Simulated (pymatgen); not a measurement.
# Cu₂As: X-ray and neutron lines compared

Cu₂As in the tetragonal space group P4/nmm; a = 3.788 Å and c = 5.942 Å. The two patterns below are simulations from the same structure, for Mo Kα radiation (0.7107 Å) and neutrons of 1.622 Å (without magnetic scattering). The axis Q = 4π sin θ/λ doesn’t depend on the wavelength, so lines of the same planes stand at the same place.

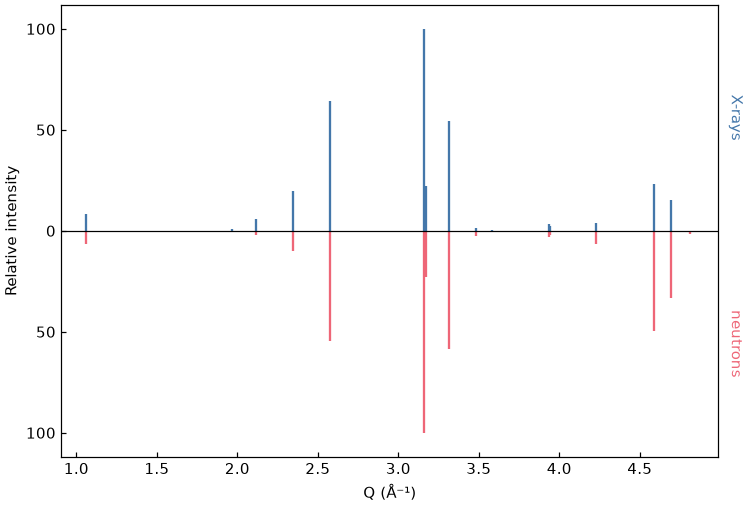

(112), at d = 1.989 Å, is the strongest line with both in the range shown. (203) goes from 23 % with X-rays to 50 % with neutrons. X-rays scatter from electrons, so As with 33 of them outweighs Cu with 29, and the atoms' scattering falls off towards high Q. Neutrons scatter from nuclei, without such a fall-off, and with scattering lengths that have nothing to do with the number of electrons: 6.6 fm for As and 7.7 fm for Cu. The X-ray pattern was computed with B factors of 1.2 to 1.4 Å², the neutron pattern with the atoms at rest. Both patterns are scaled to their strongest line in the range shown; lines under about 0.5 % are missing.

Wall times of the underlying runs (pymatgen, Cu2As), all on 1 thread of Arm Neoverse N1, shared host:

| run | wall time |
| --- | --- |
| X-ray powder pattern | 2.3 s |
| neutron powder pattern | 2.3 s |
